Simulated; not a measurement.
# CuSe2O5: parallel and opposed starts, part 2 of 2

Does CuSe2O5 prefer parallel or opposed moments?

Plane-wave spin-polarised DFT; first run at PBEsol with U = 6 eV on Cu d; each input names its own settings.

So far, largest site moment (μB): step 2 (order 1, typed as ferro ++) 0.628; step 3 (order 2, typed as antiferro +−) 0.605.

## Step 4: Run 3 (antiferro q=(0,1/2,0) +−+−)

Level of this step: PBEsol with U = 6 eV on Cu d; plane-wave spin-polarised DFT, collinear, default PAW files, self-consistent single point.

Wavevectors q are in fractions of the reciprocal vectors of the first cell as typed.

The shells start from the occupation matrices of the lowest run so far, in the hope that the orders share one orbital state.

This order needs a doubled cell of 32 atoms.

Contents of input.yaml:

```yaml
crystal:
  lattice:
    - [6.19345, -2.43495, 0.0]
    - [12.3869, 4.8699, 0.0]
    - [-2.9876642322, 0.0, 7.4122284993]
  atoms:
    - { symbol: Cu, position: [0.5, 0.25, 0.5], spin: 1.0 }
    - { symbol: Cu, position: [0.5, 0.75, 0.5], spin: -1.0 }
    - { symbol: Cu, position: [0.5, 0.25, 0.0], spin: 1.0 }
    - { symbol: Cu, position: [0.5, 0.75, 0.0], spin: -1.0 }
    - { symbol: Se, position: [0.0754, 0.1022, 0.82983] }
    - { symbol: Se, position: [0.0754, 0.6022, 0.82983] }
    - { symbol: Se, position: [0.7956, 0.4623, 0.67017] }
    - { symbol: Se, position: [0.7956, 0.9623, 0.67017] }
    - { symbol: Se, position: [0.9246, 0.3978, 0.17017] }
    - { symbol: Se, position: [0.9246, 0.8978, 0.17017] }
    - { symbol: Se, position: [0.2044, 0.0377, 0.32983] }
    - { symbol: Se, position: [0.2044, 0.5377, 0.32983] }
    - { symbol: O, position: [0.118, 0.441, 0.75] }
    - { symbol: O, position: [0.118, 0.941, 0.75] }
    - { symbol: O, position: [0.882, 0.059, 0.25] }
    - { symbol: O, position: [0.882, 0.559, 0.25] }
    - { symbol: O, position: [0.8503, 0.20045, 0.6593] }
    - { symbol: O, position: [0.8503, 0.70045, 0.6593] }
    - { symbol: O, position: [0.5991, 0.07485, 0.8407] }
    - { symbol: O, position: [0.5991, 0.57485, 0.8407] }
    - { symbol: O, position: [0.1497, 0.29955, 0.3407] }
    - { symbol: O, position: [0.1497, 0.79955, 0.3407] }
    - { symbol: O, position: [0.4009, 0.42515, 0.1593] }
    - { symbol: O, position: [0.4009, 0.92515, 0.1593] }
    - { symbol: O, position: [0.8537, 0.19935, 0.9874] }
    - { symbol: O, position: [0.8537, 0.69935, 0.9874] }
    - { symbol: O, position: [0.6013, 0.07315, 0.5126] }
    - { symbol: O, position: [0.6013, 0.57315, 0.5126] }
    - { symbol: O, position: [0.1463, 0.30065, 0.0126] }
    - { symbol: O, position: [0.1463, 0.80065, 0.0126] }
    - { symbol: O, position: [0.3987, 0.42685, 0.4874] }
    - { symbol: O, position: [0.3987, 0.92685, 0.4874] }
magnetization:
  spin_polarized: true
kpoints:
  mp_grid: { grid: [8, 4, 4] }
hamiltonian:
  xc: pbesol
  hubbard:
    occupation_matrices:
      a0_more:
        matrix:
          - [0.9942, -0.0009, 0.0018, 0.0021, 0.0037]
          - [-0.0009, 0.9923, 0.0045, 0.0014, -0.0021]
          - [0.0018, 0.0045, 0.9925, -0.0005, 0.0015]
          - [0.0021, 0.0014, -0.0005, 0.995, -0.0019]
          - [0.0037, -0.0021, 0.0015, -0.0019, 0.9898]
      a0_less:
        matrix:
          - [0.9283, 0.0768, -0.0582, 0.0402, 0.1491]
          - [0.0768, 0.8996, 0.0764, -0.0434, -0.174]
          - [-0.0582, 0.0764, 0.9368, 0.0342, 0.1343]
          - [0.0402, -0.0434, 0.0342, 0.973, -0.0858]
          - [0.1491, -0.174, 0.1343, -0.0858, 0.6698]
      a1_more:
        matrix:
          - [0.9942, -0.0009, -0.0018, 0.0021, -0.0037]
          - [-0.0009, 0.9923, -0.0045, 0.0014, 0.0021]
          - [-0.0018, -0.0045, 0.9925, 0.0005, 0.0015]
          - [0.0021, 0.0014, 0.0005, 0.995, 0.0019]
          - [-0.0037, 0.0021, 0.0015, 0.0019, 0.9898]
      a1_less:
        matrix:
          - [0.9283, 0.0768, 0.0582, 0.0402, -0.1491]
          - [0.0768, 0.8996, -0.0764, -0.0434, 0.174]
          - [0.0582, -0.0764, 0.9368, -0.0342, 0.1343]
          - [0.0402, -0.0434, -0.0342, 0.973, 0.0858]
          - [-0.1491, 0.174, 0.1343, 0.0858, 0.6698]
    sites:
      - { site: 0, l: d, u_eff: 6.0, starting_ns: [{ spin: up, occupation_matrix: a0_more }, { spin: down, occupation_matrix: a0_less }] }
      - { site: 1, l: d, u_eff: 6.0, starting_ns: [{ spin: up, occupation_matrix: a0_less }, { spin: down, occupation_matrix: a0_more }] }
      - { site: 2, l: d, u_eff: 6.0, starting_ns: [{ spin: up, occupation_matrix: a1_more }, { spin: down, occupation_matrix: a1_less }] }
      - { site: 3, l: d, u_eff: 6.0, starting_ns: [{ spin: up, occupation_matrix: a1_less }, { spin: down, occupation_matrix: a1_more }] }
    projectors: ortho-atomic
scf:
  occupations: { method: fermi_dirac, width: 0.05 }
  lower_state_search: "off"
checkpoint:
  write: ground.run
  compress: false
  write_wavefunctions: false
  write_every: 100000
```

The run is started by

```sh
dft run input.yaml --threads 32 --pin off --max-ram 92160MiB --backend cuda --events-out ev --progress --plain --runs-dir out --max-vram 78GiB
```

Numbers of over 12 decimals in the logs are rounded to 6 here.

Output:

```text
[...]
Crystal: 32 atoms, lattice volume = 447.128 Å³
Basis set: ecut = 420 eV, 8749 PW (Γ)
Bands: 197, of which v1, the nominal top of the filled ones, is band 162 counted from 1 (161 counted from 0)
Symmetry: 2 space group operations
[...]
k-points: 68 of 128
[...]
Starting moments: Σ|m| = 4 μB on 4 of 32 sites
[...]
Free energy (F): -80933.852198 eV
[...]
Internal energy: -80933.852181 eV  (E = F + TS)
E sigma→0 (E₀):  -80933.852189 eV
Entropy (-TS):   -0.000017 eV (-0.001 meV/atom)
Fermi energy:    6.691992 eV
[...]
--- Specified on-site occupations, and those of the state reported ---
  electrons in the specified blocks: 37.4852 specified, 37.4162 found
[...]
Occupation matrices written to <dir>
[key lines of the parts left out:]
SCF converged after 19 iterations
Magnetization: -0.0000 μB (162.0000 up, 162.0000 down)
```

It took 9.7 s on 1 × NVIDIA GB200 with 32 threads of Arm Neoverse V2, shared host; peak memory 2.9 GiB; 2.4 min of CPU time.

Site moment by element, in μB:

| element | atoms | mean | spread (r.m.s.) | least | largest |
| --- | --- | --- | --- | --- | --- |
| Cu | 4 | 0.000 | 0.627 | -0.628 | 0.628 |
| Se | 8 | 0.000 | 0.007 | -0.007 | 0.007 |
| O | 20 | 0.000 | 0.054 | -0.061 | 0.061 |

The atoms farthest from the mean of their element:

| atom | x, y, z (Å) | site moment (μB) |
| --- | --- | --- |
| Cu4 | 12.39, 2.43, 0.00 | -0.628 |
| Cu3 | 6.19, 0.00, 0.00 | 0.628 |
| Cu2 | 10.89, 2.43, 3.71 | -0.626 |
| Cu1 | 4.70, 0.00, 3.71 | 0.626 |
| O25 | 4.81, -1.11, 7.32 | 0.061 |
| O26 | 11.00, 1.33, 7.32 | -0.061 |
| O30 | 10.79, 3.54, 0.09 | -0.061 |
| O29 | 4.59, 1.11, 0.09 | 0.061 |

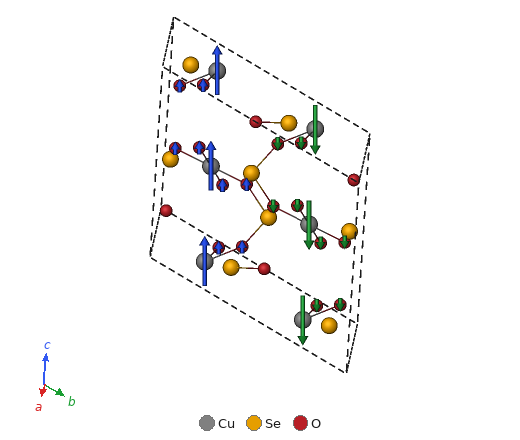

Site moment as arrows, the longest 0.628 μB. Up and down stand for the sign. Arrows give size and sign along the axis of quantisation, drawn up and down the page. Each arrow also spans its atom, so small moments look longer than they are. The two directions have two colours. Bonds to atoms that aren't drawn are left out. Some periodic images of atoms are drawn too.

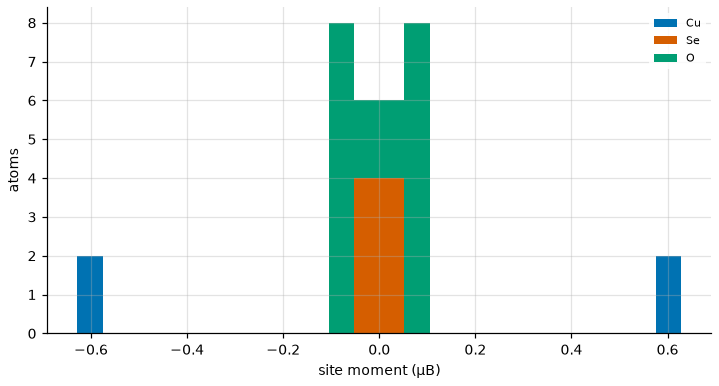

Site moment as a stacked histogram.

The run ends antiferromagnetic, with moments up to 0.628 μB, 0.196 meV an atom below the first run in free energy.

## Step 5: Order 4, typed as antiferro q=(0,0,1/2) +−+−

A self-consistent run from these starting moments shows which magnetic state they lead to.

To compare like with like, the orbital state of the lowest run so far is carried over.

The cell is doubled to 32 atoms to hold this order.

This run holds the same structure in another cell (b 13.310 → 6.655 Å, c 7.992 → 15.983 Å).

input.yaml, the sections that differ from step 4:

```yaml
crystal:
  lattice:
    - [6.19345, -2.43495, 0.0]
    - [6.19345, 2.43495, 0.0]
    - [-5.9753284644, 0.0, 14.8244569986]
  atoms:
    - { symbol: Cu, position: [0.5, 0.5, 0.25], spin: 1.0 }
    - { symbol: Cu, position: [0.5, 0.5, 0.75], spin: -1.0 }
    - { symbol: Cu, position: [0.5, 0.5, 0.0], spin: 1.0 }
    - { symbol: Cu, position: [0.5, 0.5, 0.5], spin: -1.0 }
    - { symbol: Se, position: [0.0754, 0.2044, 0.414915] }
    - { symbol: Se, position: [0.0754, 0.2044, 0.914915] }
    - { symbol: Se, position: [0.7956, 0.9246, 0.335085] }
    - { symbol: Se, position: [0.7956, 0.9246, 0.835085] }
    - { symbol: Se, position: [0.9246, 0.7956, 0.085085] }
    - { symbol: Se, position: [0.9246, 0.7956, 0.585085] }
    - { symbol: Se, position: [0.2044, 0.0754, 0.164915] }
    - { symbol: Se, position: [0.2044, 0.0754, 0.664915] }
    - { symbol: O, position: [0.118, 0.882, 0.375] }
    - { symbol: O, position: [0.118, 0.882, 0.875] }
    - { symbol: O, position: [0.882, 0.118, 0.125] }
    - { symbol: O, position: [0.882, 0.118, 0.625] }
    - { symbol: O, position: [0.8503, 0.4009, 0.32965] }
    - { symbol: O, position: [0.8503, 0.4009, 0.82965] }
    - { symbol: O, position: [0.5991, 0.1497, 0.42035] }
    - { symbol: O, position: [0.5991, 0.1497, 0.92035] }
    - { symbol: O, position: [0.1497, 0.5991, 0.17035] }
    - { symbol: O, position: [0.1497, 0.5991, 0.67035] }
    - { symbol: O, position: [0.4009, 0.8503, 0.07965] }
    - { symbol: O, position: [0.4009, 0.8503, 0.57965] }
    - { symbol: O, position: [0.8537, 0.3987, 0.4937] }
    - { symbol: O, position: [0.8537, 0.3987, 0.9937] }
    - { symbol: O, position: [0.6013, 0.1463, 0.2563] }
    - { symbol: O, position: [0.6013, 0.1463, 0.7563] }
    - { symbol: O, position: [0.1463, 0.6013, 0.0063] }
    - { symbol: O, position: [0.1463, 0.6013, 0.5063] }
    - { symbol: O, position: [0.3987, 0.8537, 0.2437] }
    - { symbol: O, position: [0.3987, 0.8537, 0.7437] }
kpoints:
  mp_grid: { grid: [8, 8, 2] }
# magnetization, hamiltonian, scf, checkpoint: as in step 4
```

Output:

```text
[...]
Crystal: 32 atoms, lattice volume = 447.128 Å³
Basis set: ecut = 420 eV, 8691 PW (Γ)
Bands: 197, of which v1, the nominal top of the filled ones, is band 162 counted from 1 (161 counted from 0)
Symmetry: 2 space group operations
[...]
k-points: 42 of 128 (time reversal used)
[...]
Free energy (F): -80933.901039 eV
[...]
Internal energy: -80933.901036 eV  (E = F + TS)
E sigma→0 (E₀):  -80933.901038 eV
Entropy (-TS):   -0.000003 eV (-0.000 meV/atom)
Fermi energy:    6.662162 eV
[...]
--- Specified on-site occupations, and those of the state reported ---
  electrons in the specified blocks: 37.4852 specified, 37.4519 found
[...]
Occupation matrices written to <dir>
[key lines of the parts left out:]
SCF converged after 16 iterations
Magnetization: -0.0000 μB (162.0000 up, 162.0000 down)
```

Wall time 8.1 s (1 × NVIDIA GB200 with 32 threads); peak memory 2.1 GiB; 72 s of CPU time.

The run ends antiferromagnetic, with moments up to 0.616 μB, 1.72 meV an atom below the first run in free energy.

## Step 6: Order 5, typed as antiferro q=(0,1/2,1/2) +−+−

The shells start from the occupation matrices of the lowest run so far, in the hope that the orders share one orbital state.

This order needs a doubled cell of 32 atoms.

This run holds the same structure in another cell (b 6.655 → 13.310 Å, c 15.983 → 8.435 Å, α 110.4 → 62.7°, β 110.4 → 75.6°).

input.yaml, the sections that differ from step 5:

```yaml
crystal:
  lattice:
    - [6.19345, -2.43495, 0.0]
    - [12.3869, 4.8699, 0.0]
    - [3.2057857678, 2.43495, 7.4122284993]
  atoms:
    - { symbol: Cu, position: [0.5, 0.0, 0.5], spin: 1.0 }
    - { symbol: Cu, position: [0.5, 0.5, 0.5], spin: -1.0 }
    - { symbol: Cu, position: [0.5, 0.25, 0.0], spin: 1.0 }
    - { symbol: Cu, position: [0.5, 0.75, 0.0], spin: -1.0 }
    - { symbol: Se, position: [0.0754, 0.687285, 0.82983] }
    - { symbol: Se, position: [0.0754, 0.187285, 0.82983] }
    - { symbol: Se, position: [0.7956, 0.127215, 0.67017] }
    - { symbol: Se, position: [0.7956, 0.627215, 0.67017] }
    - { symbol: Se, position: [0.9246, 0.312715, 0.17017] }
    - { symbol: Se, position: [0.9246, 0.812715, 0.17017] }
    - { symbol: Se, position: [0.2044, 0.872785, 0.32983] }
    - { symbol: Se, position: [0.2044, 0.372785, 0.32983] }
    - { symbol: O, position: [0.118, 0.066, 0.75] }
    - { symbol: O, position: [0.118, 0.566, 0.75] }
    - { symbol: O, position: [0.882, 0.934, 0.25] }
    - { symbol: O, position: [0.882, 0.434, 0.25] }
    - { symbol: O, position: [0.8503, 0.8708, 0.6593] }
    - { symbol: O, position: [0.8503, 0.3708, 0.6593] }
    - { symbol: O, position: [0.5991, 0.6545, 0.8407] }
    - { symbol: O, position: [0.5991, 0.1545, 0.8407] }
    - { symbol: O, position: [0.1497, 0.1292, 0.3407] }
    - { symbol: O, position: [0.1497, 0.6292, 0.3407] }
    - { symbol: O, position: [0.4009, 0.3455, 0.1593] }
    - { symbol: O, position: [0.4009, 0.8455, 0.1593] }
    - { symbol: O, position: [0.8537, 0.70565, 0.9874] }
    - { symbol: O, position: [0.8537, 0.20565, 0.9874] }
    - { symbol: O, position: [0.6013, 0.81685, 0.5126] }
    - { symbol: O, position: [0.6013, 0.31685, 0.5126] }
    - { symbol: O, position: [0.1463, 0.29435, 0.0126] }
    - { symbol: O, position: [0.1463, 0.79435, 0.0126] }
    - { symbol: O, position: [0.3987, 0.18315, 0.4874] }
    - { symbol: O, position: [0.3987, 0.68315, 0.4874] }
kpoints:
  mp_grid: { grid: [7, 4, 4] }
# magnetization, hamiltonian, scf, checkpoint: as in step 5
```

Output:

```text
[...]
Crystal: 32 atoms, lattice volume = 447.128 Å³
Basis set: ecut = 420 eV, 8729 PW (Γ)
Bands: 197, of which v1, the nominal top of the filled ones, is band 162 counted from 1 (161 counted from 0)
Symmetry: 1 space group operations
[...]
k-points: 58 of 112 (time reversal used)
[...]
Free energy (F): -80933.904961 eV
[...]
Internal energy: -80933.904958 eV  (E = F + TS)
E sigma→0 (E₀):  -80933.904959 eV
Entropy (-TS):   -0.000002 eV (-0.000 meV/atom)
Fermi energy:    6.662526 eV
[...]
--- Specified on-site occupations, and those of the state reported ---
  electrons in the specified blocks: 37.4852 specified, 37.4534 found
[...]
Occupation matrices written to <dir>
[key lines of the parts left out:]
SCF converged after 17 iterations
Magnetization: 0.0000 μB (162.0000 up, 162.0000 down)
```

Wall time 11 s (1 × NVIDIA GB200 with 32 threads); peak memory 2.6 GiB; 2.1 min of CPU time.

The run ends antiferromagnetic, with moments up to 0.616 μB, 1.84 meV an atom below the first run in free energy.

## Step 7: Order 6, typed as ferro ++

The same order again, its shells started from the orbital state of the lowest run.

Contents of input.yaml:

```yaml
crystal:
  lattice:
    - [6.19345, -2.43495, 0.0]
    - [6.19345, 2.43495, 0.0]
    - [-2.9876642322, 0.0, 7.4122284993]
  atoms:
    - { symbol: Cu, position: [0.5, 0.5, 0.5], spin: 1.0 }
    - { symbol: Cu, position: [0.5, 0.5, 0.0], spin: 1.0 }
    - { symbol: Se, position: [0.0754, 0.2044, 0.82983] }
    - { symbol: Se, position: [0.7956, 0.9246, 0.67017] }
    - { symbol: Se, position: [0.9246, 0.7956, 0.17017] }
    - { symbol: Se, position: [0.2044, 0.0754, 0.32983] }
    - { symbol: O, position: [0.118, 0.882, 0.75] }
    - { symbol: O, position: [0.882, 0.118, 0.25] }
    - { symbol: O, position: [0.8503, 0.4009, 0.6593] }
    - { symbol: O, position: [0.5991, 0.1497, 0.8407] }
    - { symbol: O, position: [0.1497, 0.5991, 0.3407] }
    - { symbol: O, position: [0.4009, 0.8503, 0.1593] }
    - { symbol: O, position: [0.8537, 0.3987, 0.9874] }
    - { symbol: O, position: [0.6013, 0.1463, 0.5126] }
    - { symbol: O, position: [0.1463, 0.6013, 0.0126] }
    - { symbol: O, position: [0.3987, 0.8537, 0.4874] }
magnetization:
  spin_polarized: true
kpoints:
  mp_grid: { grid: [8, 8, 4] }
hamiltonian:
  xc: pbesol
  hubbard:
    occupation_matrices:
      a0_more:
        matrix:
          - [0.9942, -0.0009, 0.0018, 0.0021, 0.0037]
          - [-0.0009, 0.9923, 0.0045, 0.0014, -0.0021]
          - [0.0018, 0.0045, 0.9925, -0.0005, 0.0015]
          - [0.0021, 0.0014, -0.0005, 0.995, -0.0019]
          - [0.0037, -0.0021, 0.0015, -0.0019, 0.9898]
      a0_less:
        matrix:
          - [0.9283, 0.0768, -0.0582, 0.0402, 0.1491]
          - [0.0768, 0.8996, 0.0764, -0.0434, -0.174]
          - [-0.0582, 0.0764, 0.9368, 0.0342, 0.1343]
          - [0.0402, -0.0434, 0.0342, 0.973, -0.0858]
          - [0.1491, -0.174, 0.1343, -0.0858, 0.6698]
      a1_more:
        matrix:
          - [0.9942, -0.0009, -0.0018, 0.0021, -0.0037]
          - [-0.0009, 0.9923, -0.0045, 0.0014, 0.0021]
          - [-0.0018, -0.0045, 0.9925, 0.0005, 0.0015]
          - [0.0021, 0.0014, 0.0005, 0.995, 0.0019]
          - [-0.0037, 0.0021, 0.0015, 0.0019, 0.9898]
      a1_less:
        matrix:
          - [0.9283, 0.0768, 0.0582, 0.0402, -0.1491]
          - [0.0768, 0.8996, -0.0764, -0.0434, 0.174]
          - [0.0582, -0.0764, 0.9368, -0.0342, 0.1343]
          - [0.0402, -0.0434, -0.0342, 0.973, 0.0858]
          - [-0.1491, 0.174, 0.1343, 0.0858, 0.6698]
    sites:
      - { site: 0, l: d, u_eff: 6.0, starting_ns: [{ spin: up, occupation_matrix: a0_more }, { spin: down, occupation_matrix: a0_less }] }
      - { site: 1, l: d, u_eff: 6.0, starting_ns: [{ spin: up, occupation_matrix: a1_more }, { spin: down, occupation_matrix: a1_less }] }
    projectors: ortho-atomic
scf:
  occupations: { method: fermi_dirac, width: 0.05 }
  lower_state_search: "off"
checkpoint:
  write: ground.run
  compress: false
  write_wavefunctions: false
  write_every: 100000
```

Output:

```text
[...]
GPU FFT provider: cuFFT
GPU libraries: cuBLAS 13.8.1, cuFFT 12.4.0, cuSOLVER 12.3.2
[...]
Crystal: 16 atoms, lattice volume = 223.564 Å³
Basis set: ecut = 420 eV, 4361 PW (Γ)
Bands: 99, of which v1, the nominal top of the filled ones, is band 81 counted from 1 (80 counted from 0)
Symmetry: 4 space group operations
[...]
k-points: 78 of 256
[...]
Free energy (F): -40466.922962 eV
[...]
Internal energy: -40466.922951 eV  (E = F + TS)
E sigma→0 (E₀):  -40466.922956 eV
Entropy (-TS):   -0.000011 eV (-0.001 meV/atom)
Fermi energy:    6.696426 eV
[...]
--- Specified on-site occupations, and those of the state reported ---
  electrons in the specified blocks: 18.7426 specified, 18.7066 found
[...]
Occupation matrices written to <dir>
[key lines of the parts left out:]
SCF converged after 20 iterations
Magnetization: 2.0000 μB (82.0000 up, 80.0000 down)
```

Elapsed: 5.3 s, on 1 × NVIDIA GB200 with 32 threads; peak memory 1.5 GiB; 71 s of CPU time.

The run ends ferromagnetic, with moments up to 0.628 μB.

It ends on the same state as the earlier run of this order.

## Step 8: Energies of the orders

Lowest of the starts tried; no proof of the ground state. The states reached:

| typed order | final state | order kept | energy over the lowest (meV an atom) | energy (meV a magnetic atom) | largest moment (μB) | net moment (μB a cell) | atoms |
| --- | --- | --- | --- | --- | --- | --- | --- |
| antiferro +- | antiferromagnetic | yes | 0 | 0 | 0.605 | 0 | 16 |
| antiferro q=(0,1/2,1/2) +-+- | antiferromagnetic | yes | 1.462 | 11.69 | 0.616 | 0 | 32 |
| antiferro q=(0,0,1/2) +-+- | antiferromagnetic | yes | 1.584 | 12.67 | 0.616 | 0 | 32 |
| antiferro q=(0,1/2,0) +-+- | antiferromagnetic | yes | 3.11 | 24.88 | 0.628 | 0 | 32 |
| ferro ++ | ferromagnetic | yes | 3.307 | 26.45 | 0.628 | 2 | 16 |

## Step 9: Check by the couplings

Couplings from a run on the lowest state (constrained moments), the nearest shells, then any above a tenth of the largest J:

| pair | distance (Å) | mean J (meV) | range within the shell (meV) |
| --- | --- | --- | --- |
| Cu–Cu | 4.00 | -5.97 | 0 |
| Cu–Cu | 4.87 | 0.0131 | 0 |
| Cu–Cu | 6.30 | -0.0198 | 0 |
| Cu–Cu | 6.46 | -0.00902 | 0 |
| Cu–Cu | 6.65 | -0.245 | 0.49 |
| Cu–Cu | 7.99 | 0.116 | 0 |
| Cu–Cu | 8.43 | -0.00629 | 0.0063 |
| Cu–Cu | 8.87 | 0.00881 | 0 |

With E = −Σ J e·e over ordered pairs, summed pair by pair out to 11.51 Å, the orders cost (meV a magnetic atom):

| typed order | self-consistent | from the couplings |
| --- | --- | --- |
| antiferro +- | 0.0 | 0.0 |
| antiferro q=(0,1/2,1/2) +-+- | 11.7 | 11.5 |
| antiferro q=(0,0,1/2) +-+- | 12.7 | 12.3 |
| antiferro q=(0,1/2,0) +-+- | 24.9 | 22.9 |
| ferro ++ | 26.5 | 24.0 |

## Step 10: Results

| Quantity | Value |
| --- | --- |
| lowest state found | antiferromagnetic (typed antiferro +−) |
| largest site moment in that state | 0.605 μB |
| net moment a cell in that state | 0 μB |
| next state | antiferromagnetic, 11.7 meV a magnetic atom higher |

Of the runs that finished, the antiferromagnetic state from the start «antiferro +−» lies lowest, with moments up to 0.605 μB, 12 meV a magnetic atom below the next, another antiferromagnetic state. The moments on Cu change by no more than 4 % between the orders, so they keep their size. A coupling run on the lowest state with moments reads a negative rotation (-4.1 meV a cell at q = (-0.50, -0.50, 0.00) of its cell, a point of a coarse mesh), so another order, collinear or not, may lie lower; for orders in the ranking the self-consistent energies outweigh this reading. The couplings rank the orders as the self-consistent runs do; the largest miss is 2.41 meV, on an order at 26.5 meV.

To bear in mind: The k meshes of the cells are not all equivalent, which blurs small differences. Only 5 distinct collinear end states were compared; further patterns, canted and longer-period orders are not in the ranking. Computed site moments are spin alone, inside a sphere; measured ones hold the orbital part as well. The cell is a database entry; whether it is the phase that this substance takes at low temperature was not checked, so the results belong to this structure alone. The program's own search for lower states was off in the run that this rests on.

Comparison with the measured values:

```
        quantity  measured  PBEsol with U = 6 eV on Cu d
moment (Cu) (μB)      0.52                0.61 (+16.4 %)
```

Measured values from arxiv:1302.0719 (2013).

**Verdict.** The moment is off by +16.4 %. No cell relaxation is part of this session.

[Logs and program files are shortened in this print: banners, set-up blocks, solver, clock and traceback lines can be left out without a mark of their own.]

[Logs are printed without paths, hosts, clocks, repeated set-up lines and the standing remarks that a program may print on its own settings, such as how far it seeks lower states.]

[Hosts, paths, dates, database ids (printed as entryN), source tags and the programs' standing remarks are cut or masked in the printed files.]

[Where a cell is said to come from a database of computed structures, the database is the Materials Project.]
